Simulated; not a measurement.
Geometry relaxation of AlH2Cl3

- system: AlH2Cl3
- method: RKS PBE0-D4/def2-TZVP

Figures and captions count atoms from 1; the log counts them from 0 in places.

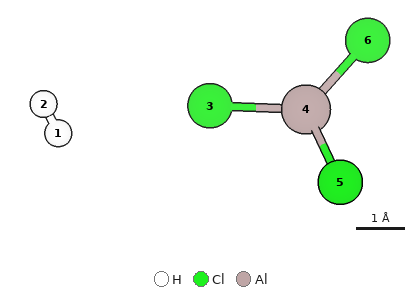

**Figure 1.** The structure as given in the input (ball-and-stick view, seen at a tilt; atoms are numbered from 1 in the order of the input). Sticks mark near contacts.

Key numbers:

```tsv
quantity	value
outcome	converged
total energy	−44188.6024 eV
mean-field energy	−44188.4709 eV
dispersion energy	−0.1315 eV
SCF solution under orbital rotations	stable
largest force (length of the vector) at the end	0.003 eV/Å
dipole moment	0.05 D
hardware	4 threads of Arm Neoverse V1, 23 GiB of memory available, shared host
wall time	41 s (CPU time 2.5 min)
peak memory	0.42 GiB
```

The input:
```yaml
crystal:
  periodic: [false, false, false]
  atoms:
    - {symbol: H, position_ang: [0.015514, -0.378266, -3.472524]}
    - {symbol: H, position_ang: [-0.063888, 0.334724, -3.747665]}
    - {symbol: Cl, position_ang: [0.407911, -0.005920, -0.250466]}
    - {symbol: Al, position_ang: [0.011434, 0.010764, 1.805453]}
    - {symbol: Cl, position_ang: [-1.671326, -0.983828, 2.555990]}
    - {symbol: Cl, position_ang: [1.300255, 1.022426, 3.109211]}
basis:
  gaussian: {orbitals: def2-TZVP}
hamiltonian: {xc: pbe0, dispersion: d4}
relax: {f_tol: 0.005, max_steps: 200}
```

Command:
```bash
dft run in.yaml --threads 4 --pin off --events-out ev --progress --plain --max-ram 9574MiB
```

What the program printed:
```
Functional definition: PBE0
  name "PBE0"
  cite "Adamo & Barone, J. Chem. Phys. 110, 6158 (1999) doi:10.1063/1.478522"
  cite "Perdew, Burke & Ernzerhof, Phys. Rev. Lett. 77, 3865 (1996) doi:10.1103/PhysRevLett.77.3865"
  parent pbe
  parameter a = 0.25
  parameter kappa = 0.804
  parameter beta = 0.06672455060314922
  exchange = (1 - a)*pbe_x(kappa = kappa, mu = beta*pi^2/3) + a*exact_x
  correlation = pbe_c(beta = beta)
1171 factors; their error is unknown
mean field evaluation 1: about -44187.2501 eV, gradient 2.1e1 eV
mean field evaluation 2: about -44187.3747 eV, gradient 2.2e1 eV
mean field evaluation 4: about -44188.3168 eV, gradient 9.7e-1 eV
mean field evaluation 8: about -44188.4419 eV, gradient 6.5e-3 eV
mean field -44188.44191895 eV, -1623.8952885199 hartree, gradient 3.3e-5 eV, S^2 0.000000; 0 other end points of the search recorded, 0 dependent functions left out
the calculation of the forces begins
reference -44188.44195394 eV, -1623.8952898057 hartree; 33, 33 occupied and 127, 127 virtual orbitals, 1171 factors
relax step   1: F+E_penalty+E_count = -44188.57302698 eV  Δ(F+E_penalty+E_count) = +0.000e0 eV  max|allowed force component| = 6.968e-1 eV/Å  Δτ_max = 0.0000 Å  (24 SCF iters, accepted)
these checks for a lower state are left out or cut short: starts, cluster_reference, orbital_swaps, neighbouring_geometries, increment
1171 factors; their error is unknown
mean field evaluation 16: about -44188.4683 eV, gradient 1.2e-1 eV
mean field -44188.46832097 eV, -1623.8962587759 hartree, gradient 9.8e-6 eV, S^2 0.000000; 0 other end points of the search recorded, 0 dependent functions left out
[... from here on the field's lines of each further geometry are left out, up to the last ...]
relax step   2: F+E_penalty+E_count = -44188.59995920 eV  Δ(F+E_penalty+E_count) = -2.693e-2 eV  max|allowed force component| = 2.723e-2 eV/Å  Δτ_max = 0.0682 Å  (27 SCF iters, accepted)
relax step   3: F+E_penalty+E_count = -44188.60009799 eV  Δ(F+E_penalty+E_count) = -1.388e-4 eV  max|allowed force component| = 3.220e-3 eV/Å  Δτ_max = 0.0169 Å  (20 SCF iters, accepted)
relax step   4: F+E_penalty+E_count = -44188.60014095 eV  Δ(F+E_penalty+E_count) = -4.296e-5 eV  max|allowed force component| = 5.188e-3 eV/Å  Δτ_max = 0.0145 Å  (18 SCF iters, accepted)
relax step   5: F+E_penalty+E_count = -44188.60008778 eV  Δ(F+E_penalty+E_count) = +5.318e-5 eV  max|allowed force component| = 1.186e-1 eV/Å  Δτ_max = 0.0621 Å  (26 SCF iters, rejected (line search))
relax step   6: F+E_penalty+E_count = -44188.60024995 eV  Δ(F+E_penalty+E_count) = -1.090e-4 eV  max|allowed force component| = 4.331e-2 eV/Å  Δτ_max = 0.0298 Å  (28 SCF iters, accepted)
relax step   7: F+E_penalty+E_count = -44188.60025383 eV  Δ(F+E_penalty+E_count) = -3.876e-6 eV  max|allowed force component| = 1.021e-1 eV/Å  Δτ_max = 0.0335 Å  (28 SCF iters, accepted)
relax step   8: F+E_penalty+E_count = -44188.60050109 eV  Δ(F+E_penalty+E_count) = -2.473e-4 eV  max|allowed force component| = 3.885e-2 eV/Å  Δτ_max = 0.0165 Å  (20 SCF iters, accepted)
relax step   9: F+E_penalty+E_count = -44188.60066014 eV  Δ(F+E_penalty+E_count) = -1.591e-4 eV  max|allowed force component| = 3.577e-2 eV/Å  Δτ_max = 0.0260 Å  (28 SCF iters, accepted)
relax step  10: F+E_penalty+E_count = -44188.59855146 eV  Δ(F+E_penalty+E_count) = +2.109e-3 eV  max|allowed force component| = 3.127e-1 eV/Å  Δτ_max = 0.0807 Å  (26 SCF iters, rejected (line search))
relax step  11: F+E_penalty+E_count = -44188.60096720 eV  Δ(F+E_penalty+E_count) = -3.071e-4 eV  max|allowed force component| = 3.599e-3 eV/Å  Δτ_max = 0.0389 Å  (27 SCF iters, accepted)
relax step  12: F+E_penalty+E_count = -44188.60108262 eV  Δ(F+E_penalty+E_count) = -1.154e-4 eV  max|allowed force component| = 4.717e-2 eV/Å  Δτ_max = 0.0218 Å  (28 SCF iters, accepted)
relax step  13: F+E_penalty+E_count = -44188.60118061 eV  Δ(F+E_penalty+E_count) = -9.800e-5 eV  max|allowed force component| = 6.096e-2 eV/Å  Δτ_max = 0.0178 Å  (28 SCF iters, accepted)
relax step  14: F+E_penalty+E_count = -44188.60139454 eV  Δ(F+E_penalty+E_count) = -2.139e-4 eV  max|allowed force component| = 6.353e-2 eV/Å  Δτ_max = 0.0311 Å  (28 SCF iters, accepted)
relax step  15: F+E_penalty+E_count = -44188.60139899 eV  Δ(F+E_penalty+E_count) = -4.450e-6 eV  max|allowed force component| = 6.324e-2 eV/Å  Δτ_max = 0.0011 Å  (19 SCF iters, accepted)
relax step  16: F+E_penalty+E_count = -44188.60179504 eV  Δ(F+E_penalty+E_count) = -3.960e-4 eV  max|allowed force component| = 3.800e-3 eV/Å  Δτ_max = 0.0408 Å  (27 SCF iters, accepted)
relax step  17: F+E_penalty+E_count = -44188.59981040 eV  Δ(F+E_penalty+E_count) = +1.985e-3 eV  max|allowed force component| = 3.579e-1 eV/Å  Δτ_max = 0.0594 Å  (27 SCF iters, rejected (line search))
relax step  18: F+E_penalty+E_count = -44188.60192076 eV  Δ(F+E_penalty+E_count) = -1.257e-4 eV  max|allowed force component| = 3.908e-2 eV/Å  Δτ_max = 0.0205 Å  (28 SCF iters, accepted)
relax step  19: F+E_penalty+E_count = -44188.60194395 eV  Δ(F+E_penalty+E_count) = -2.319e-5 eV  max|allowed force component| = 1.082e-1 eV/Å  Δτ_max = 0.0296 Å  (27 SCF iters, accepted)
the calculation of the forces begins
reference -44188.47090681 eV, -1623.8963538038 hartree; 33, 33 occupied and 127, 127 virtual orbitals, 1171 factors
relax step  20: F+E_penalty+E_count = -44188.60237558 eV  Δ(F+E_penalty+E_count) = -4.316e-4 eV  max|allowed force component| = 3.337e-3 eV/Å  Δτ_max = 0.0291 Å  (27 SCF iters, accepted)
```

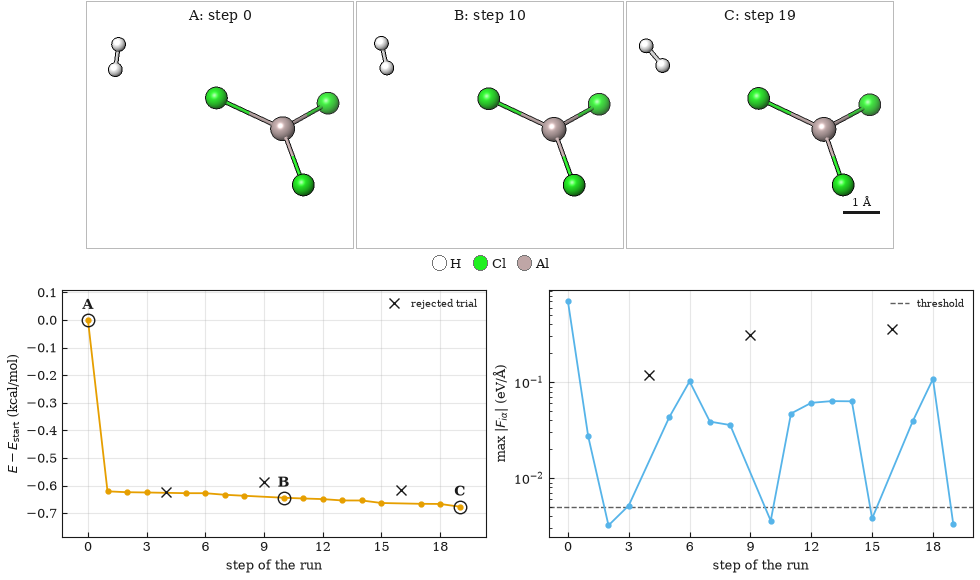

**Figure 2.** Frames of the relaxation (ball-and-stick view, seen at a tilt) above the curves, on which the letters mark them (the first geometry is step 0 here and step 1 in the log).

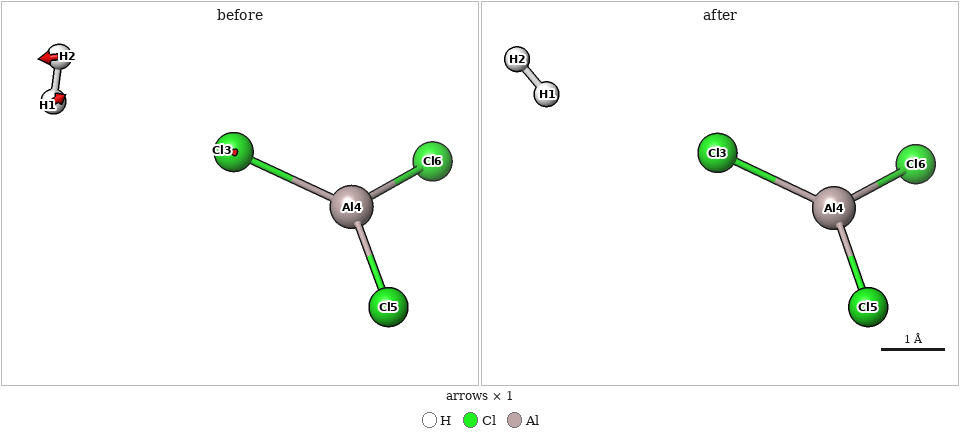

**Figure 3.** Before (left) and after (right) the relaxation, at one scale (ball-and-stick view, seen at a tilt). The red arrows give the displacements, at true length. Over 19 geometry steps the energy falls by 0.68 kcal/mol. The largest force component goes from 0.7 to 0.0033 eV/Å. The line search rejected the trial steps at points 4, 9, 16 (counted from 0) and went back. H2 moves most after the best rigid fit: 0.36 Å. By element the largest moves are H 0.36 Å, Cl 0.09 Å, Al 0.05 Å. Distances before and after: Al4–Cl5 2.094 → 2.069 Å, H1–H2 0.768 → 0.746 Å. (Atoms are counted from 1 in the order of the input.)

```
1171 factors; their error is unknown
mean field -44188.47087151 eV, -1623.8963525065 hartree, gradient 9.5e-6 eV, S^2 0.000000; 1 other end points of the search recorded, 0 dependent functions left out
the calculation of the forces begins
reference -44188.47090681 eV, -1623.8963538038 hartree; 33, 33 occupied and 127, 127 virtual orbitals, 1171 factors
Total energy: -44188.60241088 eV, -1623.9011864893 hartree
Atom 0 at    -0.098777    -0.167075    -3.368524 Å, force    -0.000716     0.003337     0.000076 eV/Å
Atom 1 at     0.003713     0.143857    -4.039160 Å, force    -0.000341    -0.003305     0.000402 eV/Å
Atom 2 at     0.451594     0.001503    -0.171879 Å, force     0.001308    -0.000045    -0.000050 eV/Å
Atom 3 at     0.023110     0.005529     1.852551 Å, force     0.000022     0.000275    -0.000115 eV/Å
Atom 4 at    -1.645271    -0.992500     2.559384 Å, force     0.000476     0.000161    -0.000988 eV/Å
Atom 5 at     1.265532     1.008586     3.167626 Å, force    -0.000750    -0.000422     0.000674 eV/Å
Dipole moment:     0.000337     0.001496     0.010440 e Å
```

Trajectory as extended XYZ (Å, eV, eV/Å), 20 frames, from step=1 to step=20:
```
6
Properties=species:S:1:pos:R:3:forces:R:3 step=1 energy=-44188.57303
H     0.0155   -0.3783   -3.4725   -0.0800   0.6966  -0.2733
H    -0.0639    0.3347   -3.7477    0.0787  -0.6968   0.2604
Cl    0.4079   -0.0059   -0.2505   -0.0889   0.0039   0.4638
Al    0.0114    0.0108    1.8055    0.0055  -0.0006  -0.0050
Cl   -1.6713   -0.9838    2.5560    0.3692   0.2187  -0.1635
Cl    1.3003    1.0224    3.1092   -0.2845  -0.2218  -0.2825
6
Properties=species:S:1:pos:R:3:forces:R:3 step=2 energy=-44188.59996
H     0.0123   -0.3679   -3.5399    0.0004  -0.0174   0.0080
H    -0.0626    0.3234   -3.8090   -0.0007   0.0175  -0.0108
Cl    0.4044   -0.0055   -0.1949   -0.0056   0.0001   0.0272
Al    0.0124    0.0108    1.8376    0.0009   0.0005   0.0019
Cl   -1.6523   -0.9725    2.5785    0.0263   0.0154  -0.0093
Cl    1.2857    1.0116    3.1277   -0.0212  -0.0161  -0.0170
6
Properties=species:S:1:pos:R:3:forces:R:3 step=3 energy=-44188.60010
H     0.0109   -0.3675   -3.5526   -0.0014   0.0004   0.0019
H    -0.0617    0.3230   -3.8258    0.0012  -0.0002  -0.0032
Cl    0.4042   -0.0055   -0.1866    0.0005   0.0002  -0.0023
Al    0.0128    0.0109    1.8446    0.0005   0.0002  -0.0002
Cl   -1.6502   -0.9715    2.5856   -0.0024  -0.0019   0.0015
Cl    1.2839    1.0105    3.1349    0.0016   0.0013   0.0023
6
Properties=species:S:1:pos:R:3:forces:R:3 step=4 energy=-44188.60014
H     0.0082   -0.3659   -3.5581   -0.0018   0.0052   0.0004
H    -0.0595    0.3217   -3.8400    0.0017  -0.0050  -0.0009
Cl    0.4043   -0.0052   -0.1817    0.0008   0.0003  -0.0039
Al    0.0130    0.0109    1.8494   -0.0001   0.0000   0.0002
Cl   -1.6497   -0.9719    2.5904   -0.0033  -0.0025   0.0015
Cl    1.2835    1.0104    3.1400    0.0027   0.0021   0.0027
6
Properties=species:S:1:pos:R:3:forces:R:3 step=5 energy=-44188.60009 accepted=F
H    -0.0078   -0.3538   -3.5578   -0.0079   0.1186  -0.0565
H    -0.0453    0.3125   -3.8998    0.0079  -0.1183   0.0582
Cl    0.4046   -0.0042   -0.1673    0.0007   0.0006  -0.0030
Al    0.0135    0.0102    1.8640   -0.0013  -0.0006   0.0011
Cl   -1.6476   -0.9755    2.6051   -0.0015  -0.0015  -0.0003
Cl    1.2825    1.0107    3.1557    0.0022   0.0014   0.0004
6
Properties=species:S:1:pos:R:3:forces:R:3 step=6 energy=-44188.60025
H    -0.0016   -0.3581   -3.5482   -0.0045   0.0433  -0.0172
H    -0.0506    0.3158   -3.8678    0.0044  -0.0431   0.0174
Cl    0.4045   -0.0046   -0.1775    0.0002   0.0004  -0.0008
Al    0.0132    0.0104    1.8539   -0.0004  -0.0002   0.0005
Cl   -1.6486   -0.9743    2.5948   -0.0002  -0.0006  -0.0001
Cl    1.2831    1.0107    3.1449    0.0005   0.0003   0.0002
6
Properties=species:S:1:pos:R:3:forces:R:3 step=7 energy=-44188.60025
H    -0.0125   -0.3477   -3.5369   -0.0058   0.1021  -0.0522
H    -0.0408    0.3078   -3.8988    0.0056  -0.1019   0.0532
Cl    0.4046   -0.0041   -0.1726    0.0008   0.0005  -0.0032
Al    0.0135    0.0098    1.8587   -0.0009  -0.0004   0.0010
Cl   -1.6471   -0.9767    2.5995   -0.0020  -0.0018   0.0002
Cl    1.2822    1.0108    3.1501    0.0022   0.0015   0.0011
6
Properties=species:S:1:pos:R:3:forces:R:3 step=8 energy=-44188.60050
H    -0.0165   -0.3409   -3.5224   -0.0027   0.0388  -0.0188
H    -0.0370    0.3025   -3.9021    0.0025  -0.0387   0.0194
Cl    0.4048   -0.0042   -0.1753    0.0006   0.0004  -0.0017
Al    0.0135    0.0094    1.8560   -0.0007  -0.0002   0.0013
Cl   -1.6469   -0.9778    2.5966   -0.0003  -0.0007  -0.0003
Cl    1.2821    1.0110    3.1472    0.0005   0.0003   0.0001
6
Properties=species:S:1:pos:R:3:forces:R:3 step=9 energy=-44188.60066
H    -0.0250   -0.3296   -3.5006   -0.0019   0.0358  -0.0195
H    -0.0295    0.2934   -3.9133    0.0015  -0.0356   0.0196
Cl    0.4053   -0.0040   -0.1779    0.0003   0.0003  -0.0001
Al    0.0136    0.0088    1.8535   -0.0001  -0.0001   0.0004
Cl   -1.6462   -0.9799    2.5936    0.0002  -0.0003  -0.0004
Cl    1.2816    1.0112    3.1447   -0.0001  -0.0001   0.0001
6
Properties=species:S:1:pos:R:3:forces:R:3 step=10 energy=-44188.59855 accepted=F
H    -0.0519   -0.2924   -3.4343    0.0239   0.3127  -0.2852
H    -0.0059    0.2633   -3.9483   -0.0247  -0.3126   0.2834
Cl    0.4076   -0.0037   -0.1852    0.0009   0.0003   0.0008
Al    0.0141    0.0070    1.8459    0.0006   0.0002  -0.0002
Cl   -1.6436   -0.9861    2.5843   -0.0005  -0.0007  -0.0001
Cl    1.2796    1.0118    3.1376    0.0000   0.0001   0.0012
6
Properties=species:S:1:pos:R:3:forces:R:3 step=11 energy=-44188.60097
H    -0.0402   -0.3081   -3.4719   -0.0017   0.0015   0.0034
H    -0.0183    0.2734   -3.9388    0.0012  -0.0013  -0.0036
Cl    0.4086   -0.0006   -0.1783    0.0006   0.0004   0.0007
Al    0.0145    0.0084    1.8528   -0.0001  -0.0001  -0.0001
Cl   -1.6449   -0.9833    2.5894    0.0002  -0.0003  -0.0005
Cl    1.2803    1.0100    3.1468   -0.0001  -0.0001   0.0001
6
Properties=species:S:1:pos:R:3:forces:R:3 step=12 energy=-44188.60108
H    -0.0484   -0.2949   -3.4566    0.0013   0.0472  -0.0373
H    -0.0117    0.2622   -3.9541   -0.0019  -0.0470   0.0370
Cl    0.4099   -0.0003   -0.1780    0.0007   0.0003  -0.0005
Al    0.0148    0.0079    1.8528   -0.0001  -0.0001   0.0008
Cl   -1.6443   -0.9852    2.5885    0.0002  -0.0003  -0.0005
Cl    1.2796    1.0101    3.1473   -0.0002  -0.0001   0.0005
6
Properties=species:S:1:pos:R:3:forces:R:3 step=13 energy=-44188.60118
H    -0.0552   -0.2830   -3.4453    0.0037   0.0610  -0.0543
H    -0.0066    0.2516   -3.9669   -0.0044  -0.0608   0.0541
Cl    0.4113    0.0005   -0.1775    0.0009   0.0004   0.0001
Al    0.0152    0.0076    1.8533   -0.0002  -0.0001   0.0007
Cl   -1.6437   -0.9867    2.5876    0.0003  -0.0002  -0.0007
Cl    1.2789    1.0099    3.1488   -0.0003  -0.0002   0.0001
6
Properties=species:S:1:pos:R:3:forces:R:3 step=14 energy=-44188.60139
H    -0.0559   -0.2591   -3.4333   -0.0068  -0.0508   0.0635
H    -0.0081    0.2315   -3.9905    0.0061   0.0509  -0.0632
Cl    0.4145   -0.0014   -0.1735    0.0022   0.0005  -0.0045
Al    0.0157    0.0067    1.8565   -0.0005  -0.0006  -0.0022
Cl   -1.6440   -0.9874    2.5883   -0.0036  -0.0023   0.0021
Cl    1.2778    1.0097    3.1525    0.0027   0.0023   0.0043
6
Properties=species:S:1:pos:R:3:forces:R:3 step=15 energy=-44188.60140
H    -0.0566   -0.2584   -3.4330   -0.0069  -0.0503   0.0632
H    -0.0078    0.2308   -3.9913    0.0061   0.0504  -0.0629
Cl    0.4151   -0.0012   -0.1741   -0.0010   0.0004   0.0098
Al    0.0157    0.0067    1.8566    0.0000  -0.0002  -0.0012
Cl   -1.6446   -0.9879    2.5886    0.0083   0.0047  -0.0036
Cl    1.2781    1.0100    3.1533   -0.0066  -0.0050  -0.0053
6
Properties=species:S:1:pos:R:3:forces:R:3 step=16 energy=-44188.60180
H    -0.0711   -0.2308   -3.4067   -0.0014   0.0038   0.0010
H    -0.0009    0.2051   -4.0083    0.0004  -0.0037  -0.0010
Cl    0.4237   -0.0002   -0.1745    0.0012   0.0001  -0.0014
Al    0.0175    0.0062    1.8543    0.0004   0.0001   0.0000
Cl   -1.6439   -0.9899    2.5802   -0.0004  -0.0004  -0.0002
Cl    1.2747    1.0094    3.1551   -0.0003   0.0001   0.0015
6
Properties=species:S:1:pos:R:3:forces:R:3 step=17 energy=-44188.59981 accepted=F
H    -0.0760   -0.1810   -3.3776    0.0382   0.1862  -0.3574
H    -0.0021    0.1621   -4.0493   -0.0393  -0.1862   0.3579
Cl    0.4319   -0.0027   -0.1710    0.0002   0.0002   0.0065
Al    0.0190    0.0045    1.8569   -0.0004   0.0000   0.0008
Cl   -1.6443   -0.9916    2.5789    0.0038   0.0019  -0.0040
Cl    1.2714    1.0086    3.1621   -0.0025  -0.0022  -0.0038
6
Properties=species:S:1:pos:R:3:forces:R:3 step=18 energy=-44188.60192
H    -0.0787   -0.2145   -3.3967    0.0039   0.0295  -0.0388
H     0.0020    0.1901   -4.0201   -0.0049  -0.0294   0.0391
Cl    0.4291   -0.0003   -0.1735    0.0009   0.0003   0.0016
Al    0.0187    0.0059    1.8547    0.0002  -0.0001   0.0000
Cl   -1.6439   -0.9908    2.5772    0.0011   0.0006  -0.0014
Cl    1.2727    1.0094    3.1585   -0.0013  -0.0008  -0.0005
6
Properties=species:S:1:pos:R:3:forces:R:3 step=19 energy=-44188.60194
H    -0.0896   -0.1912   -3.3820    0.0149   0.0633  -0.1078
H     0.0054    0.1679   -4.0332   -0.0159  -0.0633   0.1082
Cl    0.4380    0.0007   -0.1726    0.0003  -0.0002   0.0038
Al    0.0205    0.0054    1.8543   -0.0002   0.0008   0.0006
Cl   -1.6443   -0.9921    2.5709    0.0037   0.0018  -0.0027
Cl    1.2699    1.0091    3.1626   -0.0028  -0.0024  -0.0020
6
Properties=species:S:1:pos:R:3:forces:R:3 step=20 energy=-44188.60238
H    -0.0988   -0.1671   -3.3685   -0.0007   0.0033   0.0001
H     0.0037    0.1439   -4.0392   -0.0003  -0.0033   0.0004
Cl    0.4516    0.0015   -0.1719    0.0013   0.0000  -0.0001
Al    0.0231    0.0055    1.8526    0.0000   0.0003  -0.0001
Cl   -1.6453   -0.9925    2.5594    0.0005   0.0002  -0.0010
Cl    1.2655    1.0086    3.1676   -0.0008  -0.0004   0.0007
```
